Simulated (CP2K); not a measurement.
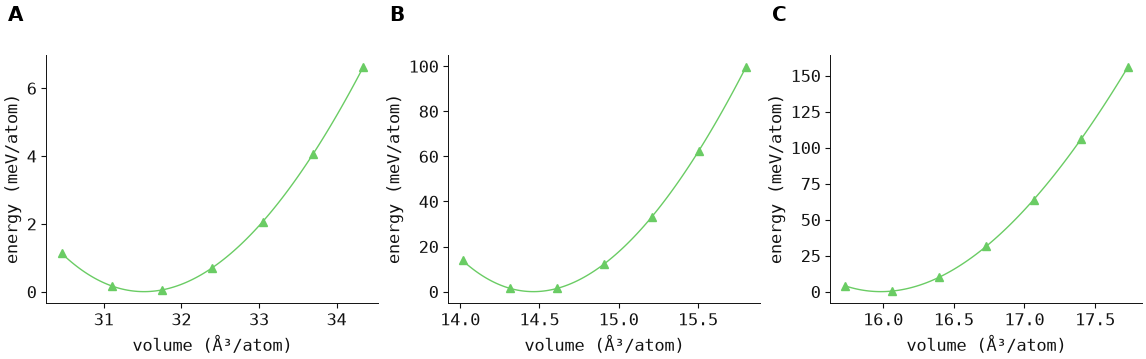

Each panel shows the energy against volume for one of these solids: CsH, Fm-3m (No. 225); MoRu, P-6m2 (No. 187); W, Fm-3m (No. 225).

Computed with CP2K 2026.2: DFT in Gaussian orbitals with a plane-wave density, no spin polarisation; energies at scaled volumes of the given cell, shape and fractions fixed, counted from the fit's minimum, third-order Birch-Murnaghan fit. Level: PBEsol.

Question: Match the panels to the solids.

Answer: A is CsH (energy from 0.05 meV/atom to 6.64 meV/atom, V0 31.52 Å³/atom, B0 9.6 GPa); B is MoRu (energy from 1.43 meV/atom to 99.85 meV/atom, V0 14.46 Å³/atom, B0 302 GPa); C is W (energy from 0 meV/atom to 156 meV/atom, V0 15.98 Å³/atom, B0 314 GPa).

For MoRu, limits of the calculation: shape and atomic fractions are frozen while scaling, which makes layered, chain and framework solids too stiff.

Time and hardware: 3 timed runs behind this (PBEsol equation of state) needed 2.1 to 16 min of wall time each, on 1 to 2 threads of various Arm Neoverse and Intel Xeon processors. The hosts were shared with other jobs, which can slow a run.
